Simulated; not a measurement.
# Hg: energies, forces and stress near the listed structure

How do energy, forces, pressure and gap of Hg change under moves of single atoms, further strains and shifts, swapped elements, distortions that keep the symmetry? Each case is one self-consistent run.

Program: an electronic-structure code. Level of theory: DFT PBE, scalar-relativistic, plane waves, PAW. These are calculated values, not measurements.

## Step 1: The starting structure

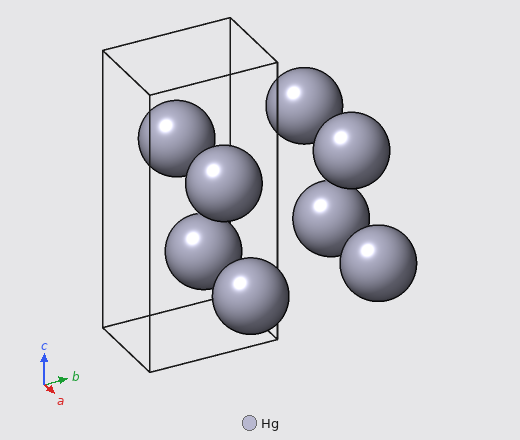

Start, viewed slightly off an axis; mercury light grey. 2×2×1 cells are drawn.

Structure file:

```cif
data_structure
_symmetry_space_group_name_H-M 'P 1'
_symmetry_Int_Tables_number 1
_cell_length_a 3.4618
_cell_length_b 3.4618
_cell_length_c 5.4875
_cell_angle_alpha 90.000
_cell_angle_beta 90.000
_cell_angle_gamma 120.000
_cell_volume 56.95
loop_
_atom_site_label
_atom_site_type_symbol
_atom_site_fract_x
_atom_site_fract_y
_atom_site_fract_z
_atom_site_occupancy
Hg1 Hg 0.66667 0.33333 0.75000 1
Hg2 Hg 0.33333 0.66667 0.25000 1
```

The structure comes from the Materials Project (structure only).

## Step 2: Substitution of an element, cell strained: Hg → Cd, first probe

Against the listed cell: Cd takes all sites of Hg, and lengths are scaled by 1.055 as a first guess of the size; strain xx, yy, zz, yz, xz, xy = +0.4, +0.4, -1.1, +0.0, +0.0, +0.0 %.

File input.yaml:

```yaml
crystal:
  lattice:
    - [3.6648000849, 0.0, 0.0]
    - [-1.8324000424, 3.1738099733, 0.0]
    - [0.0, 0.0, 5.7225191109]
  atoms:
    - { symbol: Cd, position: [0.66666667, 0.33333333, 0.75] }
    - { symbol: Cd, position: [0.33333333, 0.66666667, 0.25] }
basis:
  ecutwfc: 420
kpoints:
  mp_grid: { grid: [6, 6, 4] }
hamiltonian:
  xc: pbe
scf:
  occupations: { method: gaussian, width: 0.1 }
output:
  forces: true
  stress: true
  eigenvalues: true
```

Launch:

```console
> dft run input.yaml --threads 1 --pin off --max-ram 1331MiB --backend cpu --events-out ev --progress --plain --runs-dir out
```

Standard output (excerpt; [...] marks lines left out):

```text
[...]
SCF converged after 6 iterations
Free energy (F): -16508.359270 eV
[...]
E sigma→0 (E₀):  -16508.355388 eV
Entropy (-TS):   -0.007765 eV (-3.883 meV/atom)
Fermi energy:    7.821487 eV
[...]
--- Forces (eV/Å), atoms counted from 1 ---
  atom   1  Cd     0.00000000     0.00000000     0.00000000
  atom   2  Cd    -0.00000000    -0.00000000    -0.00000000
[...]
--- Stress (GPa, compression-positive) ---
       -3.154900      -0.000000       0.000000
        0.000000      -3.154900       0.000000
        0.000000       0.000000      -3.988825
  P = ⅓ Tr σ = -3.4329 GPa (-34.329 kbar)
--- Band table (eV; the first three rows and the last of 21) ---
  k-point 0: bands = ["-94.3402", "-94.3399", "-55.3967", "-55.3967", "-55.3957", "-55.3957", "-55.3953", "-55.3900", "-0.4253", "-0.2820", "-0.2820", "-0.2733", "-0.2447", "-0.2447", "-0.2234", "-0.2234", "0.0008", "0.0008", "1.8555", "6.7345", "7.2879", "16.6280", "16.6280", "18.2788"]
[...]
```

Wall time 3.3 s (1 thread of an x86-64 CPU, shared host); peak memory 0.33 GiB.

## Step 3: Substitution of an element, cell strained: Hg → Cd

input.yaml: that of step 2 with these lines changed.

```diff
@@ -11,3 +11,3 @@
 kpoints:
-  mp_grid: { grid: [6, 6, 4] }
+  mp_grid: { grid: [15, 15, 8] }
 hamiltonian:
@@ -20 +20,2 @@
   eigenvalues: true
+  populations: true
```

Launch:

```console
> dft run input.yaml --threads 1 --pin off --max-ram 1331MiB --backend cpu --events-out ev --progress --plain --runs-dir out
```

Standard output (excerpt; [...] marks lines left out):

```text
Warning: RAYON_NUM_THREADS=1 ignored (pool sized by the plan → 1); use --threads N
[...]
Pseudopotentials: kind: paw
Pseudopotential: Cd, paw, valence charge 20, recommended cutoff 420 eV (normal), Cd.paw
Functional definition: PBE
[...]
Crystal: 2 atoms, lattice volume = 66.561 Å³
Basis set: ecut = 420 eV, 1303 PW (Γ), exchange–correlation on 50×50×80 points (8 copies of the dense FFT grid, shifted against one another)
Bands: 24, of which v1, the nominal top of the filled ones, is band 20 counted from 1 (19 counted from 0)
Symmetry: 24 space group operations
Space group: P63/mmc (ITA 194), of the structure as read, at distance tolerance 4.1e-5 Å
k-points: 135 of 1800
[...]
SCF iter   1: F=—  HF=-16508.411923 eV  |F-HF|=—  |Δ(HF+E_count)|=         —  Δρ=1.03e-3  dr2=1.00e-3  ethr=1.77e-3  ⟨swp⟩=5.3  Hψ=12238  notcnv=0
[...]
SCF iter   6: F=-16508.412551 eV  HF=-16508.412551 eV  |F-HF|=2.69e-9  |Δ(HF+E_count)|=   1.11e-7  Δρ=3.35e-6  dr2=6.92e-9  ethr=2.34e-10  ⟨swp⟩=2.0  Hψ=11324  notcnv=0
[...]
SCF converged after 6 iterations
Free energy (F): -16508.412551 eV
[...]
E sigma→0 (E₀):  -16508.410936 eV
Entropy (-TS):   -0.003229 eV (-1.615 meV/atom)
Fermi energy:    7.940398 eV
[...]
--- Forces (eV/Å), atoms counted from 1 ---
  atom   1  Cd     0.00000000     0.00000000     0.00000000
  atom   2  Cd     0.00000000    -0.00000000    -0.00000000
[...]
--- Stress (GPa, compression-positive) ---
       -3.798148       0.000000       0.000000
        0.000000      -3.798148       0.000000
        0.000000       0.000000      -4.153537
  P = ⅓ Tr σ = -3.9166 GPa (-39.166 kbar)
--- Band table (eV; the first three rows and the last of 135) ---
[... band rows left out ...]
[...]
--- Löwdin populations: 2 sites ---
  site symbol       q [e]
     0     Cd     19.7433
     1     Cd     19.7433
  spilling = 0.012834 (of n_electrons = 40.000000)
```

It took 19 s on 1 thread of an x86-64 CPU, shared host; peak memory 0.44 GiB.

Site by site:

| atom | Löwdin electrons |
| --- | --- |
| Cd1 | 19.74 |
| Cd2 | 19.74 |

The Löwdin counts miss 0.51 of the 40 electrons, which the atomic orbitals do not span, so they are no charges.

## Step 4: A change within the space group

The change: strain xx, yy, zz, yz, xz, xy = -2.0, -2.0, +4.0, +0.0, +0.0, +0.0 %.

File input.yaml:

```yaml
crystal:
  lattice:
    - [3.3926080637, 0.0, 0.0]
    - [-1.6963040319, 2.9380847683, 0.0]
    - [0.0, 0.0, 5.7071050867]
  atoms:
    - { symbol: Hg, position: [0.66666667, 0.33333333, 0.75] }
    - { symbol: Hg, position: [0.33333333, 0.66666667, 0.25] }
basis:
  ecutwfc: 420
kpoints:
  mp_grid: { grid: [12, 12, 8] }
hamiltonian:
  xc: pbe
scf:
  occupations: { method: gaussian, width: 0.05 }
output:
  forces: true
  stress: true
  eigenvalues: true
```

Launch:

```console
> dft run input.yaml --threads 1 --pin off --max-ram 1331MiB --backend cpu --events-out ev --progress --plain --runs-dir out
```

Standard output (excerpt; [...] marks lines left out):

```text
Warning: RAYON_NUM_THREADS=1 ignored (pool sized by the plan → 1); use --threads N
[...]
[... 1 set-up line as earlier in the session ...]
Pseudopotential: Hg, paw, valence charge 20, recommended cutoff 420 eV (normal), Hg.paw
[... 1 set-up line as earlier in the session ...]
[...]
Crystal: 2 atoms, lattice volume = 56.887 Å³
Basis set: ecut = 420 eV, 1123 PW (Γ), exchange–correlation on 48×48×80 points (8 copies of the dense FFT grid, shifted against one another)
Bands: 24, of which v1, the nominal top of the filled ones, is band 20 counted from 1 (19 counted from 0)
[... 1 set-up line as earlier in the session ...]
Space group: P63/mmc (ITA 194), of the structure as read, at distance tolerance 3.8e-5 Å
k-points: 95 of 1152
[...]
SCF iter   1: F=—  HF=-27626.898734 eV  |F-HF|=—  |Δ(HF+E_count)|=         —  Δρ=2.02e-3  dr2=2.04e-3  ethr=1.77e-3  ⟨swp⟩=5.8  Hψ=8815  notcnv=0
[...]
SCF iter   6: F=-27626.899740 eV  HF=-27626.899740 eV  |F-HF|=2.80e-8  |Δ(HF+E_count)|=   5.66e-7  Δρ=5.57e-6  dr2=2.06e-8  ethr=2.50e-10  ⟨swp⟩=5.4  Hψ=9213  notcnv=0
[...]
SCF converged after 6 iterations
Free energy (F): -27626.899740 eV
[...]
E sigma→0 (E₀):  -27626.899668 eV
Entropy (-TS):   -0.000144 eV (-0.072 meV/atom)
Fermi energy:    10.999228 eV
[...]
--- Forces (eV/Å), atoms counted from 1 ---
  atom   1  Hg     0.00000000    -0.00000000    -0.00000000
  atom   2  Hg    -0.00000000     0.00000000     0.00000000
[...]
--- Stress (GPa, compression-positive) ---
        1.212211      -0.000000      -0.000000
       -0.000000       1.212211      -0.000000
       -0.000000      -0.000000       0.307187
  P = ⅓ Tr σ = 0.9105 GPa (9.105 kbar)
--- Band table (eV; the first three rows and the last of 95) ---
  k-point 0: bands = ["-102.8712", "-102.8709", "-51.3269", "-51.3141", "-51.3125", "-51.3125", "-51.3105", "-51.3105", "3.8205", "4.3379", "4.9261", "5.0288", "5.0288", "5.1068", "5.1068", "5.3114", "5.3114", "5.7203", "5.7203", "9.2562", "10.5126", "22.8038", "22.8038", "23.6076"]
[...]
```

Run time: 9.2 s. Hardware: 1 thread of an x86-64 CPU, shared host; peak memory 0.4 GiB.

## Step 5: One atom moved

Against the listed cell: atom 2 (Hg) moved by 0.38 Å.

File input.yaml:

```yaml
crystal:
  lattice:
    - [3.4618096384, 0.0, 0.0]
    - [-1.7309048192, 2.9980150899, 0.0]
    - [0.0, 0.0, 5.48754828]
  atoms:
    - { symbol: Hg, position: [0.66666667, 0.33333333, 0.75] }
    - { symbol: Hg, position: [0.3958747097, 0.7917494293, 0.25] }
basis:
  ecutwfc: 420
kpoints:
  mp_grid: { grid: [12, 12, 8] }
hamiltonian:
  xc: pbe
scf:
  occupations: { method: gaussian, width: 0.05 }
output:
  forces: true
  stress: true
  eigenvalues: true
```

Launch:

```console
> dft run input.yaml --threads 1 --pin off --max-ram 1331MiB --backend cpu --events-out ev --progress --plain --runs-dir out
```

Standard output (excerpt; [...] marks lines left out):

```text
Warning: RAYON_NUM_THREADS=1 ignored (pool sized by the plan → 1); use --threads N
[...]
[... 3 set-up lines as earlier in the session ...]
[...]
Crystal: 2 atoms, lattice volume = 56.953 Å³
Basis set: ecut = 420 eV, 1093 PW (Γ), exchange–correlation on 48×48×80 points (8 copies of the dense FFT grid, shifted against one another)
Bands: 24, of which v1, the nominal top of the filled ones, is band 20 counted from 1 (19 counted from 0)
Symmetry: 8 space group operations
Space group: Cmcm (ITA 63), of the structure as read, at distance tolerance 3.8e-5 Å
k-points: 215 of 1152
[...]
SCF iter   1: F=—  HF=-27626.896708 eV  |F-HF|=—  |Δ(HF+E_count)|=         —  Δρ=2.00e-3  dr2=2.41e-3  ethr=1.77e-3  ⟨swp⟩=5.9  Hψ=19892  notcnv=0
[...]
SCF iter   6: F=-27626.897575 eV  HF=-27626.897575 eV  |F-HF|=1.94e-8  |Δ(HF+E_count)|=   3.70e-7  Δρ=4.41e-6  dr2=1.24e-8  ethr=2.50e-10  ⟨swp⟩=5.1  Hψ=20658  notcnv=0
[...]
SCF converged after 6 iterations
Free energy (F): -27626.897575 eV
[...]
E sigma→0 (E₀):  -27626.897501 eV
Entropy (-TS):   -0.000148 eV (-0.074 meV/atom)
Fermi energy:    11.105259 eV
[...]
--- Forces (eV/Å), atoms counted from 1 ---
  atom   1  Hg     0.00000000     0.05291853     0.00000000
  atom   2  Hg     0.00000000    -0.05291853     0.00000000
[...]
--- Stress (GPa, compression-positive) ---
        0.355661       0.000000       0.000000
        0.000000       1.098224       0.000000
        0.000000       0.000000       0.974901
  P = ⅓ Tr σ = 0.8096 GPa (8.096 kbar)
--- Band table (eV; the first three rows and the last of 215) ---
  k-point 0: bands = ["-102.9066", "-102.9060", "-51.3683", "-51.3513", "-51.3472", "-51.3460", "-51.3459", "-51.3455", "3.7894", "4.3754", "4.8763", "5.0096", "5.0415", "5.0429", "5.0709", "5.2031", "5.3955", "5.4998", "5.8239", "9.8264", "10.7185", "21.5867", "22.7502", "23.3106"]
[...]
```

Wall time 22 s (1 thread of an x86-64 CPU, shared host); peak memory 0.49 GiB.

(Part 1 of 2 ends here.)
